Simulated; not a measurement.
# An interface of Mo on SiC, part 3 of 3

The task, for SiC: strain Mo to the base's plane, then build the interface, and read its line-up and energy.

DFT PBE, scalar-relativistic, plane waves, PAW. Earlier steps stand in the parts before.

**8. Relaxing the stack**

The COD entry's cell or inner coordinates are ideal or old and differ from later refinements, so a difference from it is no clean test against experiment.

File input.yaml:

```yaml
crystal:
  lattice:
    - [3.0969355112, 0.0, 0.0]
    - [0.0, 3.0969355112, 0.0]
    - [0.0, 0.0, 14.6069778312]
  atoms:
    - { symbol: C, position: [0.0, 0.5, 0.0342302156] }
    - { symbol: Si, position: [-0.5, -0.5, 0.1091897358] }
    - { symbol: C, position: [-0.5, 0.0, 0.1841492561] }
    - { symbol: Si, position: [-1.0, -1.0, 0.2591087763] }
    - { symbol: C, position: [-1.0, -0.5, 0.3340682965] }
    - { symbol: Si, position: [-1.5, -1.5, 0.4090278168] }
    - { symbol: C, position: [-1.5, -1.0, 0.483987337] }
    - { symbol: Si, position: [-2.0, -2.0, 0.5589468573] }
    - { symbol: Mo, position: [-1.5, -1.5, 0.6677989428] }
    - { symbol: Mo, position: [-1.9987246005, -1.0012753995, 0.7776198228] }
    - { symbol: Mo, position: [-2.4974492011, -0.5025507989, 0.8874407028] }
    - { symbol: Mo, position: [-2.9961738016, -0.0038261984, 0.9972615828] }
basis:
  ecutwfc: 420
kpoints:
  mp_grid: { grid: [11, 11, 2] }
hamiltonian:
  xc: pbe
scf:
  occupations: { method: gaussian, width: 0.1 }
output:
  forces: true
  stress: true
  eigenvalues: true
  populations: true
  write_density: true
  write_potential: true
  elf: true
  volumetric_format: npy
relax:
  adjacent_minimum: "off"
  f_tol: 0.02
  max_steps: 70
  cell: { fix: [a, b, gamma, alpha, beta], stress_tol: 0.15 }
```

Run with:

```console
$ dft run input.yaml --threads 4 --pin off --max-ram 10240MiB --backend cpu --events-out ev --progress --plain --runs-dir out
```

The program printed:

```text
Warning: RAYON_NUM_THREADS=4 ignored (pool sized by the plan → 4); use --threads N
Engine: dft, x86_64-unknown-linux-gnu
Pseudopotentials: kind: paw
Pseudopotential: C, paw, valence charge 4, recommended cutoff 420 eV (normal), C.paw
Pseudopotential: Si, paw, valence charge 4, recommended cutoff 420 eV (normal), Si.paw
Pseudopotential: Mo, paw, valence charge 14, recommended cutoff 420 eV (normal), Mo.paw
Functional definition: PBE
  parameter kappa = 0.804
  parameter beta = 0.06672455060314922
  exchange = pbe_x(kappa = kappa, mu = beta*pi^2/3)
  correlation = pbe_c(beta = beta)
Crystal: 12 atoms, lattice volume = 140.096 Å³
Basis set: ecut = 420 eV, 2769 PW (Γ), exchange–correlation on 48×48×200 points (8 copies of the dense FFT grid, shifted against one another)
Bands: 56, of which v1, the nominal top of the filled ones, is band 44 counted from 1 (43 counted from 0)
Symmetry: 1 space group operations
Space group: P1 (ITA 1), of the structure as read, at distance tolerance 5.2e-5 Å
k-points: 122 of 242 (time reversal used)
Non-local potential: C, projectors of the file, l = 0: 2, l = 1: 2, l = 2: 1
Non-local potential: Si, projectors of the file, l = 0: 2, l = 1: 2, l = 2: 2
Non-local potential: Mo, projectors of the file, l = 0: 3, l = 1: 2, l = 2: 2, l = 3: 1
PAW form: soft (Blöchl's): semilocal exchange-correlation on the pseudo side does not see the compensation charge
PAW one-centre angular grid: C, 110 points (default); XC on 64 Gauss nodes
PAW one-centre angular grid: Si, 110 points (default); XC on 64 Gauss nodes
PAW one-centre angular grid: Mo, 590 points (default); XC on 64 Gauss nodes
Initial density: superposition of atomic densities (neutral atoms: chi_scale 0, normalization atom), corrected by the library's trained network
Initial wavefunctions: pseudopotential atomic-orbital guess
Functional: x = pbe(κ = 0.804, μ = 0.2195149727645171), c = pbe(β = 0.06672455060314922)
SCF iter   1: F=—  HF=-23363.759205 eV  |F-HF|=—  |Δ(HF+E_count)|=         —  Δρ=1.63e-2  dr2=4.05e0  ethr=1.77e-3  ⟨swp⟩=7.0  Hψ=28708  notcnv=0
preconditioner: auto → Kerker (q_TF=auto, 2.525 Å⁻¹)  [metal: Δε(μ)=0.022 eV  Ē_g=7.939 eV  σ=0.100 eV  W_gap=0.12  n_scr=38 (ndim 8)  ℏωp=23.5 eV  f_vac=0.000  D(μ)=4.52/eV (n_scr^D=38)]
SCF iter   2: F=—  HF=-23363.668738 eV  |F-HF|=—  |Δ(HF+E_count)|=   9.05e-2  Δρ=9.55e-3  dr2=2.00e0  ethr=1.77e-3  ⟨swp⟩=1.0  Hψ=7930  notcnv=0
SCF iter   3: F=—  HF=-23363.576388 eV  |F-HF|=—  |Δ(HF+E_count)|=   9.24e-2  Δρ=2.45e-3  dr2=2.38e-1  ethr=1.77e-3  ⟨swp⟩=1.8  Hψ=6555  notcnv=0
SCF iter   4: F=—  HF=-23363.558772 eV  |F-HF|=—  |Δ(HF+E_count)|=   1.76e-2  Δρ=1.18e-3  dr2=4.21e-2  ethr=2.70e-4  ⟨swp⟩=1.2  Hψ=8001  notcnv=0  defer=483
SCF iter   5: F=—  HF=-23363.555241 eV  |F-HF|=—  |Δ(HF+E_count)|=   3.53e-3  Δρ=5.87e-4  dr2=1.08e-3  ethr=4.78e-5  ⟨swp⟩=2.0  Hψ=7324  notcnv=0  defer=483
SCF iter   6: F=—  HF=-23363.555083 eV  |F-HF|=—  |Δ(HF+E_count)|=   1.59e-4  Δρ=1.93e-4  dr2=1.06e-4  ethr=1.23e-6  ⟨swp⟩=2.0  Hψ=9667  notcnv=0  defer=483
SCF iter   7: F=—  HF=-23363.555073 eV  |F-HF|=—  |Δ(HF+E_count)|=   1.02e-5  Δρ=5.18e-5  dr2=1.22e-5  ethr=1.20e-7  ⟨swp⟩=2.0  Hψ=8968  notcnv=0  defer=483
SCF iter   8: F=—  HF=-23363.555075 eV  |F-HF|=—  |Δ(HF+E_count)|=   2.46e-6  Δρ=1.62e-5  dr2=2.56e-6  ethr=1.38e-8  ⟨swp⟩=2.1  Hψ=8597  notcnv=0  defer=490
SCF iter   9: F=—  HF=-23363.555075 eV  |F-HF|=—  |Δ(HF+E_count)|=   9.70e-8  Δρ=4.18e-6  dr2=2.16e-7  ethr=2.91e-9  ⟨swp⟩=2.2  Hψ=8439  notcnv=0  defer=490
SCF iter  10: F=-23363.555075 eV  HF=-23363.555075 eV  |F-HF|=2.29e-8  |Δ(HF+E_count)|=   1.33e-8  Δρ=1.47e-6  dr2=2.57e-8  ethr=1.14e-10  ⟨swp⟩=16.0  Hψ=44969  notcnv=0
SCF 1 converged in 10 iterations: F = -23363.555075 eV  dr2 = 2.57e-8
relax step   1: F+E_penalty+E_count = -23363.55507489 eV  Δ(F+E_penalty+E_count) = +0.000e0 eV  max|allowed force component| = 1.150e1 eV/Å  Δτ_max = 0.0000 Å  P = +26.946 GPa  Ω = 140.096 Å³  fix = [a, b, alpha, beta, gamma]  reactions: a +8.246, b +57.469 GPa; alpha +0.557, beta +0.261, gamma -0.016 GPa/rad  (10 SCF iters, dr2 threshold 1.00e-7 eV, accepted)
[... from here on, the SCF cycles and remarks between the steps are left out ...]
relax step   2: F+E_penalty+E_count = -23366.37258110 eV  Δ(F+E_penalty+E_count) = -2.818e0 eV  max|allowed force component| = 1.013e1 eV/Å  Δτ_max = 0.1999 Å  P = +19.195 GPa  Ω = 142.321 Å³  energy of the carried Pulay correction = -2.659e-3 eV  fix = [a, b, alpha, beta, gamma]  reactions: a +5.766, b +35.518 GPa; alpha +0.261, beta +0.152, gamma -0.006 GPa/rad  (9 SCF iters, dr2 threshold 1.20e-6 eV, accepted)
relax step   3: F+E_penalty+E_count = -23369.10267822 eV  Δ(F+E_penalty+E_count) = -2.730e0 eV  max|allowed force component| = 3.364e0 eV/Å  Δτ_max = 0.1943 Å  P = +8.724 GPa  Ω = 145.018 Å³  energy of the carried Pulay correction = -5.827e-3 eV  fix = [a, b, alpha, beta, gamma]  reactions: a +4.480, b +10.520 GPa; alpha +0.215, beta +0.079, gamma -0.004 GPa/rad  (10 SCF iters, dr2 threshold 1.20e-6 eV, accepted)
relax step   4: F+E_penalty+E_count = -23369.92235306 eV  Δ(F+E_penalty+E_count) = -8.197e-1 eV  max|allowed force component| = 9.782e-1 eV/Å  Δτ_max = 0.1963 Å  P = -0.750 GPa  Ω = 149.292 Å³  energy of the carried Pulay correction = -1.072e-2 eV  fix = [a, b, alpha, beta, gamma]  reactions: a +0.495, b -0.551 GPa; alpha +0.079, beta +0.000, gamma -0.000 GPa/rad  (9 SCF iters, dr2 threshold 1.20e-6 eV, accepted)
relax step   5: F+E_penalty+E_count = -23369.99435184 eV  Δ(F+E_penalty+E_count) = -7.200e-2 eV  max|allowed force component| = 2.516e-1 eV/Å  Δτ_max = 0.0800 Å  P = +0.810 GPa  Ω = 148.083 Å³  energy of the carried Pulay correction = -9.354e-3 eV  fix = [a, b, alpha, beta, gamma]  reactions: a +2.417, b +0.629 GPa; alpha +0.020, beta -0.016, gamma +0.000 GPa/rad  (8 SCF iters, dr2 threshold 1.20e-6 eV, accepted)
relax step   6: F+E_penalty+E_count = -23369.99806257 eV  Δ(F+E_penalty+E_count) = -3.711e-3 eV  max|allowed force component| = 5.206e-2 eV/Å  Δτ_max = 0.0104 Å  P = +1.361 GPa  Ω = 147.714 Å³  energy of the carried Pulay correction = -8.933e-3 eV  fix = [a, b, alpha, beta, gamma]  reactions: a +3.102, b +0.889 GPa; alpha +0.009, beta +0.002, gamma +0.000 GPa/rad  (6 SCF iters, dr2 threshold 1.20e-6 eV, accepted)
relax step   7: F+E_penalty+E_count = -23369.99821920 eV  Δ(F+E_penalty+E_count) = -1.566e-4 eV  max|allowed force component| = 1.990e-2 eV/Å  Δτ_max = 0.0037 Å  P = +1.276 GPa  Ω = 147.763 Å³  energy of the carried Pulay correction = -8.989e-3 eV  fix = [a, b, alpha, beta, gamma]  reactions: a +3.047, b +0.796 GPa; alpha +0.003, beta -0.001, gamma +0.000 GPa/rad  (6 SCF iters, dr2 threshold 1.69e-7 eV, accepted)
relax step   8: F+E_penalty+E_count = -23370.01180417 eV  Δ(F+E_penalty+E_count) = -1.358e-2 eV  max|allowed force component| = 1.986e-2 eV/Å  Δτ_max = 0.0000 Å  P = +1.389 GPa  Ω = 147.763 Å³  fix = [a, b, alpha, beta, gamma]  reactions: a +3.108, b +0.854 GPa; alpha +0.003, beta -0.001, gamma +0.000 GPa/rad  stress off target by 2.05e-1 GPa on what of the cell is left free  SCF on the basis re-selected at this cell (its energy is not comparable with the rows above)  (6 SCF iters)
relax step   9: F+E_penalty+E_count = -23370.01176790 eV  Δ(F+E_penalty+E_count) = +3.627e-5 eV  max|allowed force component| = 5.321e-3 eV/Å  Δτ_max = 0.0010 Å  P = +1.240 GPa  Ω = 147.863 Å³  energy of the carried Pulay correction = -1.108e-4 eV  fix = [a, b, alpha, beta, gamma]  reactions: a +2.982, b +0.755 GPa; alpha +0.001, beta -0.000, gamma +0.000 GPa/rad  (6 SCF iters, dr2 threshold 1.05e-7 eV, accepted)
relax step  10: F+E_penalty+E_count = -23370.01191515 eV  Δ(F+E_penalty+E_count) = -1.473e-4 eV  max|allowed force component| = 5.300e-3 eV/Å  Δτ_max = 0.0000 Å  P = +1.240 GPa  Ω = 147.863 Å³  fix = [a, b, alpha, beta, gamma]  reactions: a +2.982, b +0.755 GPa; alpha +0.001, beta -0.000, gamma +0.000 GPa/rad  stress off target by 1.61e-2 GPa on what of the cell is left free  SCF on the basis re-selected at this cell (its energy is not comparable with the rows above)  (6 SCF iters)
basis re-selected at this cell: Δ(F+E_penalty+E_count) = -1.473e-4 eV, ΔP = +0.001 GPa vs the last step (what re-selecting the basis moved, of the pressure what is left beyond the Pulay correction that the steps carried, after the strain that the cell walked since its last selection, with what the two solves' SCF thresholds leave and, on support functions, any second-order correction that the steps lacked; it is no measure of the basis error at this ecutwfc). This SCF's stress stands 1.61e-2 GPa from its target on what of the cell is left free (relax.cell.stress_tol is 1.50e-1 GPa) and its largest allowed force component is 5.30e-3 eV/Å (relax.f_tol is 2.00e-2 eV/Å): within both
SCF converged after 6 iterations
Free energy (F): -23370.011915 eV
Harris-Foulkes:  -23370.011915 eV  (|F-HF|=2.80e-10)
Internal energy: -23369.990627 eV  (E = F + TS)
E sigma→0 (E₀):  -23370.001271 eV
Entropy (-TS):   -0.021288 eV (-1.774 meV/atom)
Fermi energy:    14.558177 eV
--- Per-component energies (eV) ---
  E_band       = -316.496121
  E_kinetic    = 2302.840441
  E_local      = -12966.542976  (includes V_loc(G=0)·N_el)
  E_nonlocal   = 779.583881
  E_hartree    = 5765.752494
  E_xc         = -1154.269004
  E_vxc        = -1351.352624  (∫ρ·V_xc dr)
  E_paw        = -15253.153518  (= ΣΔE_a)
  E_vpaw       = -612.532342  (= ΣTr[D̂ρ^β])
  E_aug_tail   = 0.000236  (compensation charges beyond the density's cutoff)
  E_ewald      = -2844.202180
  E_smearing   = -0.021288  (= −TS)
  E_closure    = 0.000000  (closes the sum)
  Σ components = -23370.011915   (vs F -23370.011915, Δ=0.00e0)
--- Forces (eV/Å), atoms counted from 1 ---
  atom   1  C     -0.00002389    -0.00021106    -0.00129655
  atom   2  Si    -0.00002073     0.00016734     0.00139036
  atom   3  C     -0.00000657    -0.00007318    -0.00447881
  atom   4  Si    -0.00002761     0.00008420    -0.00066081
  atom   5  C     -0.00000275    -0.00008038     0.00462827
  atom   6  Si     0.00001419     0.00007200     0.00070811
  atom   7  C     -0.00002184    -0.00014311     0.00075084
  atom   8  Si     0.00001938    -0.00000733    -0.00159379
  atom   9  Mo     0.00010879    -0.00001021     0.00529924
  atom  10  Mo    -0.00006567     0.00002314    -0.00391540
  atom  11  Mo     0.00008504    -0.00016493    -0.00261746
  atom  12  Mo    -0.00005826     0.00034375     0.00178169
  max |Σ_I F_I| component: 4.31e-6 eV/Å
--- Stress (GPa, compression-positive) ---
        2.981803      -0.000000       0.000041
       -0.000000       0.755244      -0.001016
        0.000041      -0.001016      -0.016088
  P = ⅓ Tr σ = 1.2403 GPa (12.403 kbar)
--- Band table (eV; the first three rows and the last of 122) ---
  k-point 0: bands = ["-46.5059", "-46.2448", "-46.0674", "-45.9987", "-20.8174", "-20.6539", "-20.6528", "-20.5414", "-20.3030", "-20.2687", "-20.2205", "-19.9749", "-19.9382", "-19.8572", "-19.7559", "-19.7444", "-1.2523", "-0.2341", "1.1878", "3.0391", "5.4481", "7.7796", "8.4324", "9.4474", "9.6829", "10.0341", "10.6032", "10.7560", "10.8092", "10.9744", "11.4341", "11.4971", "12.0769", "12.1965", "12.2242", "12.8198", "13.1224", "13.1452", "13.4331", "13.4611", "13.8997", "14.2646", "14.3353", "14.4803", "14.8132", "15.1543", "15.2799", "15.5456", "15.9333", "16.1202", "16.7917", "16.8583", "17.5075", "17.5643", "17.5857", "18.2300"]
[... 3 lines left out ...]
--- Relaxed structure (8 steps of the walk, 8 accepted, 2 SCFs on fresh bases) ---
  F+E_penalty+E_count = -23370.01191515 eV   max|allowed force component| = 5.300e-3 eV/Å   (the final SCF, on the basis selected at the relaxed cell)
  cell:  # Å, volume = 147.8631 Å³
    - [3.0969355112, 6.658989968484898e-147, -4.3048991667837553e-113]
    - [6.658989968484898e-147, 3.0969355112, -8.14577987455829e-114]
    - [-2.0304448209319133e-112, -3.8420311180262094e-113, 15.416843754393335]
  atoms:
    - { symbol: C, position: [0.0006439206324273683, 0.49935995034620084, 0.059812561991010066] }
    - { symbol: Si, position: [-0.49935618133147297, -0.5006461917689273, 0.12814427928032412] }
    - { symbol: C, position: [-0.49935708902179576, -0.0006424017650513183, 0.20105897124934385] }
    - { symbol: Si, position: [-0.9993572825830729, -1.0006392926232068, 0.2706536740831238] }
    - { symbol: C, position: [-0.9993594907600898, -0.5006358037505121, 0.3428289892511146] }
    - { symbol: Si, position: [-1.4993603653083687, -1.5006328712851753, 0.4125615342693365] }
    - { symbol: C, position: [-1.4993620398223249, -1.0006292278209212, 0.48476990972537604] }
    - { symbol: Si, position: [-1.9993645997381355, -2.0006333563033074, 0.5604290005575197] }
    - { symbol: Mo, position: [-1.4993737680396881, -1.5006335694156647, 0.6584558693030128] }
    - { symbol: Mo, position: [-1.9993693200465366, -1.0006311932399705, 0.757391220460321] }
    - { symbol: Mo, position: [-2.499368721742171, -0.5006275650022768, 0.8609023375671122] }
    - { symbol: Mo, position: [-2.999362665438768, -0.00066087417118599, 0.9658209948624058] }
--- Löwdin populations: 12 sites ---
  site symbol       q [e]
     0      C      4.8114
     1     Si      2.9866
     2      C      4.9586
     3     Si      2.9503
     4      C      4.9596
     5     Si      2.9537
     6      C      4.9039
     7     Si      3.5688
     8     Mo     13.9916
     9     Mo     13.8193
    10     Mo     13.8821
    11     Mo     13.6329
  spilling = 0.006606 (of n_electrons = 88.000000)
```

It took 5.2 min on 4 threads of AMD EPYC 7R43 (Zen 3), shared host; peak memory 1.1 GiB.

Relaxation path:

| step | energy from step 1 (eV/cell) | largest force component (eV/Å) | pressure (GPa) | volume (Å³) |
| --- | --- | --- | --- | --- |
| 1 | 0.0000 | 11.5031 | 26.95 | 140.10 |
| 2 | -2.8175 | 10.1331 | 19.19 | 142.32 |
| 3 | -5.5476 | 3.3638 | 8.72 | 145.02 |
| 4 | -6.3673 | 0.9782 | -0.75 | 149.29 |
| 5 | -6.4393 | 0.2516 | 0.81 | 148.08 |
| 6 | -6.4430 | 0.0521 | 1.36 | 147.71 |
| 7 | -6.4431 | 0.0199 | 1.28 | 147.76 |
| 8 | -6.4567 | 0.0199 | 1.39 | 147.76 |
| 9 | -6.4567 | 0.0053 | 1.24 | 147.86 |
| 10 | -6.4568 | 0.0053 | 1.24 | 147.86 |

Step 1 is the start. Steps 8, 10 each repeat the geometry before them on a plane-wave basis chosen anew, so the energy can jump there without any move.

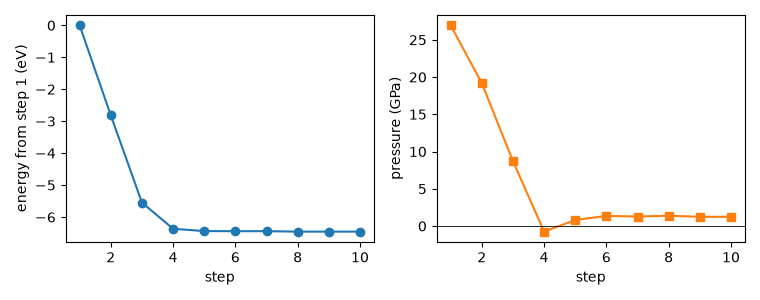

Energy and pressure along the relaxation.

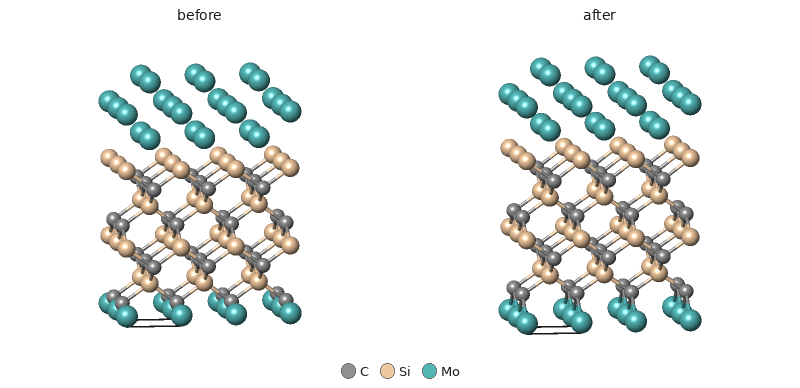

Before and after, at one scale.

|  | before | after | change |
| --- | --- | --- | --- |
| a (Å) | 3.097 | 3.097 | 0.0 % |
| b (Å) | 3.097 | 3.097 | 0.0 % |
| c (Å) | 14.607 | 15.417 | +5.5 % |
| volume (Å³/atom) | 11.67 | 12.32 | +5.5 % |
| shortest distance (Å) | 1.629 | 1.873 | +15.0 % |
| space group (0.01 Å) | P1 | Pmm2 | changed |

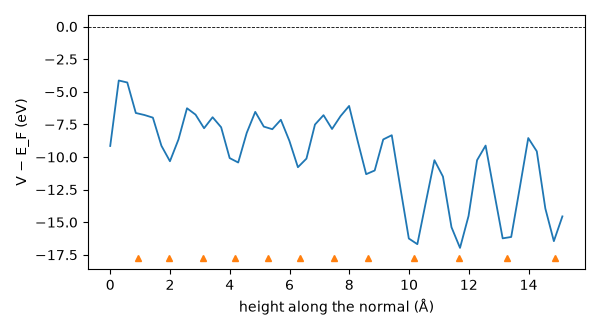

Plane-averaged electrostatic potential energy of an electron across the stack, counted from the Fermi level; triangles mark the atomic planes.

Per atom:

| atom | Löwdin electrons |
| --- | --- |
| C1 | 4.81 |
| Si2 | 2.99 |
| C3 | 4.96 |
| Si4 | 2.95 |
| C5 | 4.96 |
| Si6 | 2.95 |
| C7 | 4.90 |
| Si8 | 3.57 |
| Mo9 | 13.99 |
| Mo10 | 13.82 |
| Mo11 | 13.88 |
| Mo12 | 13.63 |

The Löwdin counts miss 0.58 of the 88 electrons, which the atomic orbitals do not span, so they are no charges.

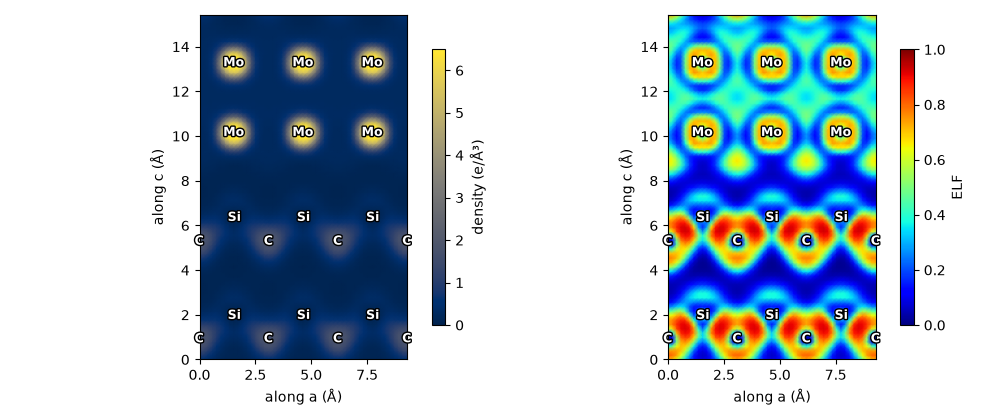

Density (left) and ELF (right) in a lattice plane of the grid's cell (edges 3.10 and 15.42 Å, at 0.499 of the third edge), which holds C and Si and Mo. Only atoms in the plane are labelled. Both are smooth fields of the valence electrons: close to the nuclei they are not physical.

The highest ELF values outside the cores: 0.93 on the C–Si line, 0.9 Å from C; 0.82 in the shell around C, 0.7 Å from C.

The plane's vectors are held, so a pressure remains.

**9. What the interface gives**

| quantity | value |
| --- | --- |
| distance across the interface (one of the two) | 1.51 Å |
| slope of the mean potential in base and film | -0.128, +0.281 eV/Å |
| excess energy, both interfaces | 4.41 J/m² |

**10. Outcome**

This closing draws on all 3 parts.

```
                                         quantity           value
         strain of the film in the plane (xx, yy)  -2.0 %, -2.0 %
                        strain energy of the film     19 meV/atom
excess energy, both interfaces (shift (0.5, 0.5))       4.41 J/m²
```

What this shows: The running mean of the potential is not flat in the middle of the layers, so no offset or barrier is read from so thin a stack. Against the base's bulk and the strained film's bulk the cell costs 4.41 J/m² for its two interfaces.
